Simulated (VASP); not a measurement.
# ZnCu2SnSe4: formation energy of Te on the Se site, part 5 of 5

Aim: the formation energy and local structure of Te on the Se site in ZnCu2SnSe4. The start is a computed cell from the Materials Project.

VASP 6.6.1, plane waves and PAW; the level of theory is named at each step.

So far. Step 6 (Reference Se): The run ended after 21 ionic steps, 0.123 eV below its first step, once forces and stress met EDIFFG = -0.02. Step 6 (Reference Se): Energy at zero smearing: -11.55997 eV.

## 7. Relaxing the defect

This step: PBEsol, no spin polarisation; plane waves and PAW (Sn, Te, Se, Zn, Cu) (VASP 6.6.1).

System of this step: Zn4Cu8Sn4TeSe15. The cell holds 32 atoms: 4 Sn, 1 Te, 15 Se, 4 Zn and 8 Cu. Cell: a = 11.293 Å, b = 8.013 Å, c = 13.847 Å, α = 90.0°, β = 144.6°, γ = 90.0°. It derives from ZnCu2SnSe4. Nearest the centre at fractional (0.626, 0.266, 0.495): Te5 at 0.00 Å, Cu29 at 2.38 Å, Cu28 at 2.39 Å, Zn24 at 2.45 Å, Sn2 at 2.59 Å, Se10 at 3.76 Å, Se15 at 3.87 Å, Se17 at 3.87 Å.

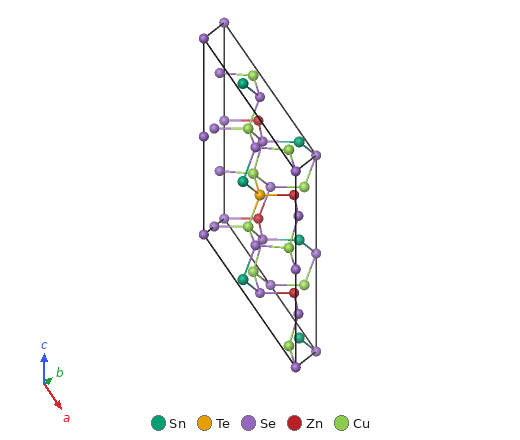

The cell of this step (tin teal, tellurium orange, selenium purple, zinc red, copper green). Bonds to atoms that aren't drawn are left out. Some periodic images of atoms are drawn too.

The host is treated as a metal, since its gap is under 0.3 eV or closed. The atoms relax at the host's fixed cell.

Contents of INCAR:

```
SYSTEM = Zn4Cu8Sn4TeSe15
PREC = Normal
ENCUT = 300
EDIFF = 1E-05
NELM = 120
ISMEAR = 1
SIGMA = 0.2
LREAL = Auto
ALGO = Fast
GGA = PS
NBANDS = 148
LASPH = .TRUE.
LORBIT = 11
LWAVE = False
LCHARG = .TRUE.
KPAR = 4
IBRION = 2
NSW = 50
ISIF = 2
EDIFFG = -0.03
POTIM = 0.4
MAXMIX = 40
ISYM = 2
```

Contents of POSCAR:

```
Zn4Cu8Sn4TeSe15
1.0
    0.0000000000      0.0000000000     11.2933194056
    5.6661110520     -5.6661110560      0.0000000000
    5.6661110560      5.6661110520    -11.2933194056
Sn Te Se Zn Cu
4 1 15 4 8
Direct
    0.5000000000      0.0000000000      0.0000000000
    0.5000000000      0.0000000000      0.5000000000
    0.0000000000      0.5000000000      0.0000000000
    0.0000000000      0.5000000000      0.5000000000
    0.6259225000      0.2655943000      0.4950987200
    0.6259225000      0.2655943000      0.9950987200
    0.1259225000      0.7655943000      0.4950987200
    0.1259225000      0.7655943000      0.9950987200
    0.6357250600      0.7344057000      0.0049012800
    0.6357250600      0.7344057000      0.5049012800
    0.1357250600      0.2344057000      0.0049012800
    0.1357250600      0.2344057000      0.5049012800
    0.1035819200      0.9950987200      0.2344057000
    0.1035819200      0.9950987200      0.7344057000
    0.6035819200      0.4950987200      0.2344057000
    0.6035819200      0.4950987200      0.7344057000
    0.6347705300      0.0049012800      0.2655943000
    0.6347705300      0.0049012800      0.7655943000
    0.1347705300      0.5049012800      0.2655943000
    0.1347705300      0.5049012800      0.7655943000
    0.5000000000      0.7500000000      0.2500000000
    0.5000000000      0.7500000000      0.7500000000
    0.0000000000      0.2500000000      0.2500000000
    0.0000000000      0.2500000000      0.7500000000
    0.0000000000      0.0000000000      0.0000000000
    0.0000000000      0.0000000000      0.5000000000
    0.5000000000      0.5000000000      0.0000000000
    0.5000000000      0.5000000000      0.5000000000
    0.5000000000      0.2500000000      0.2500000000
    0.5000000000      0.2500000000      0.7500000000
    0.0000000000      0.7500000000      0.2500000000
    0.0000000000      0.7500000000      0.7500000000
```

Contents of KPOINTS:

```
Automatic mesh
0
Gamma
4 4 4
0 0 0
```

PAW data sets: Sn, Te, Se, Zn and Cu (PBE family, release 64).

Started as:

```
mpirun -np 4 vasp_std
```

Output:

```text
[banner, memory and clock lines left out]
running    4 mpi-ranks, on    1 nodes
 distrk:  each k-point on    1 cores,    4 groups
 distr:  one band on    1 cores,    1 groups

 POSCAR found type information on POSCAR SnTeSeZnCu
 POSCAR found :  5 types and      32 ions
 [... a notice as in an earlier step ...]

 LDA part: xc-table for (Slater+PW92), standard interpolation
 POSCAR, INCAR and KPOINTS ok, starting setup
 FFT: planning ... GRIDC
 FFT: planning ... GRID_SOFT
 FFT: planning ... GRID
 WAVECAR not read
 entering main loop
       N       E                     dE             d eps       ncg     rms          rms(c)
DAV:   1     0.184709361526E+04    0.18471E+04   -0.71625E+04 10656   0.117E+03
DAV:   2     0.175934394244E+03   -0.16712E+04   -0.16085E+04 10784   0.337E+02
DAV:   3    -0.112846978620E+03   -0.28878E+03   -0.27789E+03 13884   0.158E+02
DAV:   4    -0.138267044373E+03   -0.25420E+02   -0.24943E+02 15768   0.527E+01
DAV:   5    -0.138867434008E+03   -0.60039E+00   -0.59728E+00 15536   0.908E+00    0.281E+01
RMM:   6    -0.138946815985E+03   -0.79382E-01   -0.16079E+02 10791   0.644E+01    0.200E+01
RMM:   7    -0.130131416098E+03    0.88154E+01   -0.46178E+01 11080   0.380E+01    0.834E+00
RMM:   8    -0.130300907540E+03   -0.16949E+00   -0.76667E+00 11340   0.119E+01    0.544E+00
RMM:   9    -0.129994690577E+03    0.30622E+00   -0.33794E+00 12095   0.897E+00    0.150E+00
RMM:  10    -0.130034051074E+03   -0.39360E-01   -0.10806E+00 12965   0.263E+00    0.121E+00
RMM:  12    -0.130005319901E+03   -0.53070E-02   -0.67743E-02 14173   0.711E-01    0.306E-01
RMM:  13    -0.130005028168E+03    0.29173E-03   -0.73974E-03 11418   0.348E-01    0.162E-01
RMM:  14    -0.130005100496E+03   -0.72328E-04   -0.39736E-03 11954   0.216E-01    0.569E-02
RMM:  15    -0.130005282253E+03   -0.18176E-03   -0.18997E-03 12600   0.779E-02    0.554E-02
RMM:  16    -0.130005221147E+03    0.61106E-04   -0.28724E-04  9828   0.697E-02    0.212E-02
RMM:  17    -0.130005260772E+03   -0.39625E-04   -0.40466E-04 11965   0.420E-02    0.330E-02
RMM:  18    -0.130005232572E+03    0.28200E-04   -0.58887E-05  8686   0.346E-02    0.103E-02
RMM:  19    -0.130005233458E+03   -0.88640E-06   -0.76808E-05  9235   0.167E-02
   1 F= -.13000523E+03 E0= -.13001112E+03  d E =-.130005E+03
 curvature:   0.00 expect dE= 0.000E+00 dE for cont linesearch  0.000E+00
 trial: gam= 0.00000 g(F)=  0.261E+00 g(S)=  0.000E+00 ort = 0.000E+00 (trialstep = 0.100E+01)
 search vector abs. value=  0.261E+00
 bond charge predicted
       N       E                     dE             d eps       ncg     rms          rms(c)
DAV:   1    -0.130144924241E+03   -0.13969E+00   -0.24206E+01 11528   0.117E+01    0.131E+00
RMM:   2    -0.130229486855E+03   -0.84563E-01   -0.51236E-01 11242   0.304E+00    0.148E+00
RMM:   3    -0.130201041846E+03    0.28445E-01   -0.15006E-01 11912   0.181E+00    0.962E-01
RMM:   4    -0.130211944441E+03   -0.10903E-01   -0.71091E-02 13320   0.780E-01    0.107E+00
RMM:   5    -0.130190643521E+03    0.21301E-01   -0.20423E-02 11811   0.392E-01    0.737E-01
RMM:   6    -0.130181023498E+03    0.96200E-02   -0.30562E-02 12884   0.377E-01    0.368E-01
RMM:   7    -0.130181081615E+03   -0.58117E-04   -0.39798E-03 12968   0.208E-01    0.380E-01
RMM:   8    -0.130181297199E+03   -0.21558E-03   -0.88895E-04 12423   0.602E-02    0.377E-01
RMM:   9    -0.130180433689E+03    0.86351E-03   -0.10479E-03 12372   0.805E-02    0.347E-01
RMM:  10    -0.130180455963E+03   -0.22274E-04   -0.45260E-04 12849   0.458E-02    0.358E-01
RMM:  11    -0.130180885775E+03   -0.42981E-03   -0.11958E-03 14042   0.987E-02    0.285E-01
RMM:  12    -0.130179463849E+03    0.14219E-02   -0.40008E-03 16625   0.164E-01    0.155E-01
RMM:  13    -0.130179808591E+03   -0.34474E-03   -0.88254E-04 13556   0.864E-02    0.152E-01
RMM:  14    -0.130180812737E+03   -0.10041E-02   -0.15876E-03 14160   0.871E-02    0.197E-01
RMM:  15    -0.130179406696E+03    0.14060E-02   -0.44845E-03 17080   0.162E-01    0.444E-02
RMM:  16    -0.130179406835E+03   -0.13902E-06   -0.31394E-04 12936   0.451E-02    0.246E-02
RMM:  17    -0.130179397745E+03    0.90896E-05   -0.30884E-05  6976   0.217E-02
   2 F= -.13017940E+03 E0= -.13018527E+03  d E =-.174164E+00
[... from here on, the cycles between the ionic steps are left out ...]
   3 F= -.13021383E+03 E0= -.13021969E+03  d E =-.208597E+00
   4 F= -.13021450E+03 E0= -.13022036E+03  d E =-.209266E+00
   5 F= -.13026122E+03 E0= -.13026712E+03  d E =-.467228E-01
   6 F= -.13028065E+03 E0= -.13028667E+03  d E =-.661504E-01
   7 F= -.13028350E+03 E0= -.13028949E+03  d E =-.690039E-01
   8 F= -.13028799E+03 E0= -.13029398E+03  d E =-.448913E-02
   9 F= -.13028999E+03 E0= -.13029596E+03  d E =-.648567E-02
  10 F= -.13029035E+03 E0= -.13029633E+03  d E =-.684541E-02
  11 F= -.13029265E+03 E0= -.13029862E+03  d E =-.229888E-02
  12 F= -.13029193E+03 E0= -.13029789E+03  d E =-.158521E-02
  13 F= -.13029315E+03 E0= -.13029911E+03  d E =-.279645E-02
  14 F= -.13029429E+03 E0= -.13030025E+03  d E =-.114320E-02
  15 F= -.13029446E+03 E0= -.13030042E+03  d E =-.131708E-02
 curvature:  -2.83 expect dE=-0.125E-02 dE for cont linesearch -0.223E-05
 trial: gam= 0.55973 g(F)=  0.442E-03 g(S)=  0.000E+00 ort =-0.325E-04 (trialstep = 0.243E+01)
 search vector abs. value=  0.826E-03
 bond charge predicted
       N       E                     dE             d eps       ncg     rms          rms(c)
DAV:   1    -0.130294709950E+03   -0.24807E-03   -0.37388E-01 10900   0.158E+00    0.105E-01
RMM:   2    -0.130295184981E+03   -0.47503E-03   -0.53155E-03 11672   0.331E-01    0.522E-02
RMM:   3    -0.130295352305E+03   -0.16732E-03   -0.19011E-03 12686   0.126E-01    0.601E-02
RMM:   4    -0.130295347103E+03    0.52023E-05   -0.21189E-04 11575   0.513E-02    0.486E-02
RMM:   5    -0.130295331001E+03    0.16102E-04   -0.58934E-05  9547   0.309E-02    0.271E-02
RMM:   6    -0.130295333058E+03   -0.20569E-05   -0.51346E-05  8652   0.181E-02
  16 F= -.13029533E+03 E0= -.13030129E+03  d E =-.870524E-03
 trial-energy change:   -0.000871  1 .order   -0.000848   -0.001029   -0.000666
 step:   6.8833(harm=  6.8833)  dis= 0.01331  next Energy=  -130.295922 (dE=-0.146E-02)
 reached required accuracy - stopping structural energy minimisation
```

Wall time 31 min (4 MPI ranks of Intel Xeon 6975P-C (Granite Rapids), shared host); peak memory 4.5 GiB.

Parts of OUTCAR (step 7):

```text
   k-points           NKPTS =     36   k-points in BZ     NKDIM =     36   number of bands    NBANDS=    148

   NELECT =     248.0000    total number of electrons

 E-fermi :   3.8557

 k-point     1 :       0.0000    0.0000    0.0000
  band No.  band energies     occupation
    ...
    121       3.4199      2.00860
    122       3.5906      2.06820
    123       3.8101      1.37490
    124       3.8404      1.12849
    125       3.8520      1.03083
    126       3.9455      0.31829
    127       4.0168      0.01705
    128       4.6305     -0.00000
    129       5.3510     -0.00000
    130       5.3974     -0.00000
    ...

  Total        3.1122557      3.1049560      3.5913485     -0.1895692     -0.1527297      0.0857822
  in kB        6.8764467      6.8603182      7.9349895     -0.4188481     -0.3374522      0.1895335
  external PRESSURE =       7.2239181 kB  Pullay stress =       0.0000000 kB

 POSITION                                       TOTAL-FORCE (eV/Angst)
 -----------------------------------------------------------------------------------
      5.65277     -5.64853      5.67451        -0.009211      0.007825     -0.012808
      8.45595     -2.78859     -0.06312         0.004906     -0.004795      0.024049
      8.49982      2.82807     -0.00420        -0.007760      0.004585      0.000320
      5.66634      0.00298     -5.64134        -0.004295      0.003962     -0.004027
      4.33459      1.25333      1.49926         0.009909     -0.012500      0.012825
      7.13703      4.14134     -4.16901        -0.004225      0.006303      0.006067
      7.14347     -1.52950     -4.17397         0.000973      0.006500     -0.009582
      9.97695      1.29958     -9.81607        -0.006923      0.008800     -0.004307
      4.18132     -4.11994      7.12950         0.002747     -0.004233     -0.002340
      7.02303     -1.29729      1.47712         0.017113     -0.013841     -0.011599
      1.35043     -1.29259      1.46094        -0.009741      0.012116     -0.014486
      4.18831      1.53436     -4.16945        -0.001508      0.001420      0.002229
      6.94508     -4.31077     -1.50217         0.003247      0.000396      0.008061
      9.80307     -1.45759     -7.09561        -0.006147     -0.000926     -0.007404
      4.14362     -1.50844      4.20194         0.004274     -0.005959     -0.003742
      6.98341      1.36258     -1.51132        -0.004553      0.015622     -0.003446
      1.51541      1.47975      4.19810         0.003624      0.008246     -0.001421
      4.36029      4.33431     -1.50533         0.003930     -0.000817      0.006372
      4.35339     -1.37690     -1.51190        -0.011246     -0.002848     -0.005702
      7.22400      1.47264     -7.09581         0.005970      0.001364     -0.005352
      5.66840     -2.83806      2.81978         0.006928      0.002431     -0.009616
      8.50513      0.00854     -2.85180        -0.008349      0.001922      0.012680
      2.82709      0.00647      8.46311         0.002577      0.004029      0.009412
      5.73044      2.90537     -8.38903         0.005594     -0.002298     -0.002589
[...]
-----------------------------------------------------------------------------------
    total drift:                                0.033133     -0.007290     -0.032560

  FREE ENERGIE OF THE ION-ELECTRON SYSTEM (eV)
  ---------------------------------------------------
  free  energy   TOTEN  =      -130.2953330583 eV

  energy  without entropy=     -130.3132102636  energy(sigma->0) =     -130.30129213

[... 5 parts as in an earlier step ...]

[... 12 further parts left out ...]
```

Step by step:

```tsv
step	energy less that of the first step (eV)	largest force (eV/Å)
1	0.0000	1.7382
2	-0.1742	0.6478
3	-0.2086	0.6121
4	-0.2093	0.5506
5	-0.2560	0.2675
6	-0.2754	0.1996
7	-0.2783	0.0959
8	-0.2828	0.0713
9	-0.2848	0.1169
10	-0.2851	0.0915
11	-0.2874	0.0493
12	-0.2867	0.1679
13	-0.2879	0.0775
14	-0.2891	0.0395
15	-0.2892	0.0442
16	-0.2901	0.0250
```

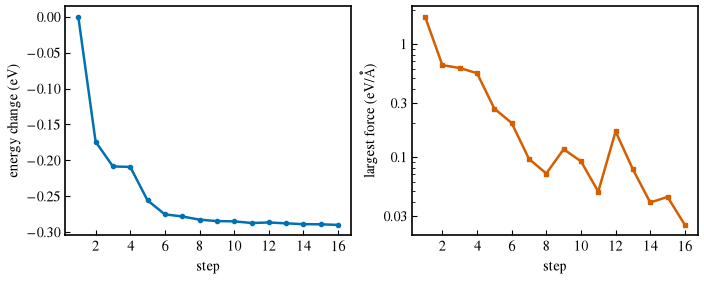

Energy and largest force along the relaxation.

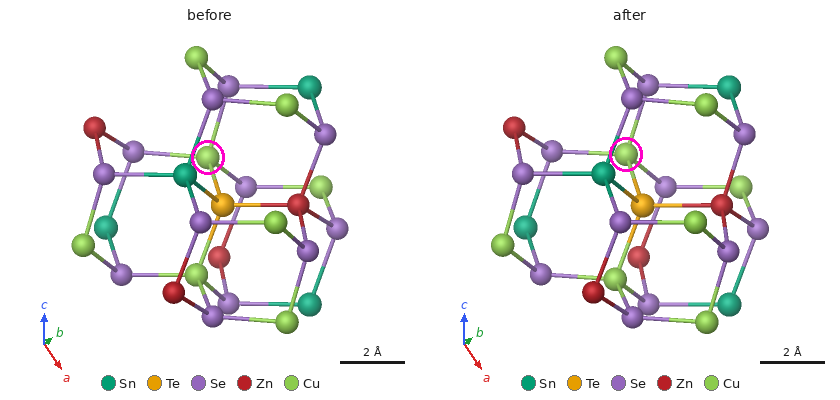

Before and after: the atoms that start within 5 Å of the centre. Cu28, which moves most, is ringed if it is among them.

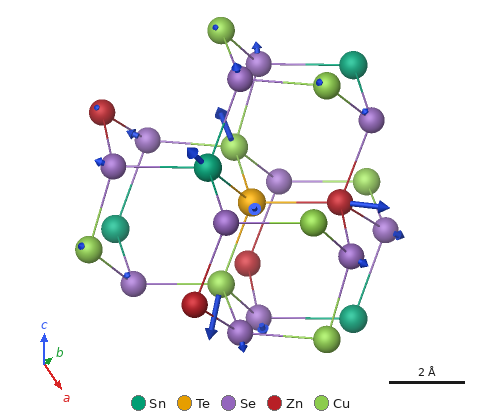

Displacements in the relaxation near the centre, exaggerated; the longest in the cell stands for 0.15 Å.

The atoms that moved most (Å):

```tsv
atom	dx	dy	dz	length
Cu28	0.075	-0.075	-0.104	0.148
Cu29	-0.077	-0.075	0.099	0.146
Zn24	0.064	0.072	0.081	0.126
Sn2	-0.043	0.044	-0.063	0.088
Te5	0.024	-0.047	0.022	0.057
Se15	0.010	-0.031	0.033	0.046
Se19	-0.012	-0.021	-0.034	0.042
Se16	0.017	0.007	-0.034	0.038
```

The relaxed structure:

```cif
data_structure
_symmetry_space_group_name_H-M 'P 1'
_symmetry_Int_Tables_number 1
_cell_length_a 11.2933
_cell_length_b 8.0131
_cell_length_c 13.8473
_cell_angle_alpha 90.000
_cell_angle_beta 144.643
_cell_angle_gamma 90.000
_cell_volume 725.14
loop_
_atom_site_label
_atom_site_type_symbol
_atom_site_fract_x
_atom_site_fract_y
_atom_site_fract_z
_atom_site_occupancy
Sn1 Sn 0.50284 0.99727 0.00037 1
Sn2 Sn 0.49452 0.99226 0.50011 1
Sn3 Sn 0.99925 0.50050 0.99962 1
Sn4 Sn 0.00075 0.49976 0.50028 1
Te5 Te 0.62586 0.27190 0.49310 1
Se6 Se 0.62609 0.26435 0.99525 1
Se7 Se 0.12580 0.76534 0.49540 1
Se8 Se 0.12589 0.76573 0.99509 1
Se9 Se 0.63672 0.73254 0.00542 1
Se10 Se 0.63606 0.73422 0.50526 1
Se11 Se 0.13447 0.23323 0.00510 1
Se12 Se 0.13579 0.23420 0.50499 1
Se13 Se 0.09945 0.99326 0.23246 1
Se14 Se 0.10814 0.99369 0.73644 1
Se15 Se 0.60461 0.49876 0.23254 1
Se16 Se 0.60266 0.49600 0.73648 1
Se17 Se 0.63604 0.00315 0.26430 1
Se18 Se 0.63395 0.00229 0.76725 1
Se19 Se 0.12878 0.50566 0.26266 1
Se20 Se 0.13911 0.50752 0.76743 1
Zn21 Zn 0.49945 0.75064 0.24976 1
Zn22 Zn 0.49876 0.74977 0.75128 1
Zn23 Zn 0.99944 0.24890 0.25004 1
Zn24 Zn 0.01923 0.24929 0.76206 1
Cu25 Cu 0.99875 0.99800 0.99967 1
Cu26 Cu 0.00115 0.99996 0.50042 1
Cu27 Cu 0.50179 0.49960 0.99971 1
Cu28 Cu 0.49075 0.51316 0.50000 1
Cu29 Cu 0.49536 0.24986 0.23663 1
Cu30 Cu 0.49944 0.24873 0.74994 1
Cu31 Cu 0.99820 0.75011 0.25027 1
Cu32 Cu 0.00091 0.75034 0.75068 1
```

This step gave:

```yaml
electronic_cycles: 131
electrons: 248
free_energy_toten: -130.2953 eV
energy_at_zero_smearing: -130.3013 eV
fermi_energy: 3.856 eV
metallic: yes
```

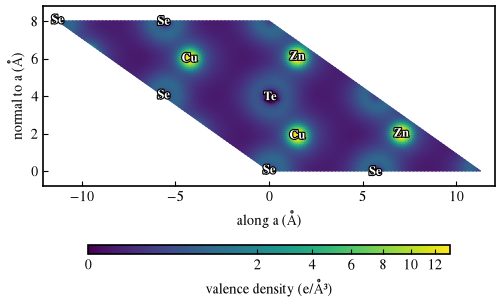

Valence density in the ac plane at fractional y = 0.266, through the centre, with atoms of Te and Se and Zn and Cu within 0.45 Å of it. It is the smooth field of the valence electrons, not physical close to the nuclei. The colour scale is stretched toward low values.

The run ended after 16 ionic steps, 0.290 eV below its first step, once the forces on the free atoms met EDIFFG = -0.03.

The 4 first neighbours (Cu, Sn and Zn) lie 2.45 Å from the site on average (2.38 to 2.59) in the perfect crystal and 2.58 Å on average after the relaxation (+5.2 %, spread from 2.51 to 2.73 Å).

## 8. Putting the energies together

This step: point defect, PBEsol; plane waves and PAW (VASP 6.6.1).

Derived from the runs above.

Numbers from this step:

```yaml
formation_energy_of_the_neutral_defect: 0.5562 eV
```

Formation energy:

```tsv
formation energy (eV)	largest move (Å)
0.5562	0.1484
```

The formation energy is the energy of the relaxed defect cell less that of the perfect cell, with each removed atom booked to its reference and each added atom taken from it.

References, in eV an atom: Te -3.526 (crystal P3_121) and Se -3.853 (crystal P3_121). They were run at the supercell's cutoff and functional, without U, and count both elements from their own phases.

## 9. Outcome

- formation energy at charge 0: 0.556 eV

What this shows: Te on the Se site costs 0.56 eV, with every exchanged atom at the energy of its element. The 4 first neighbours (Cu, Sn and Zn) lie 2.45 Å from the site on average (2.38 to 2.59) in the perfect crystal and 2.58 Å on average after the relaxation (+5.2 %, spread from 2.51 to 2.73 Å). With metallic smearing the value can move by tenths of an eV with the k mesh. The supercell of 32 atoms is small, so interactions between images remain.

[Lines on the potential files, build, host, timing and source positions are cut from VASP's logs without a mark.]

[Logs are printed without paths, hosts, clocks, repeated set-up lines and the standing remarks that a program may print on its own settings, such as how far it seeks lower states.]

[Hosts, paths, dates, database ids (printed as entryN), source tags and the programs' standing remarks are cut or masked in the printed files.]

[Runs that stopped without an error message from VASP are left out.]

[In band tables of VASP the shares of atoms and orbitals are scaled to a sum of 1 inside the atoms' spheres.]
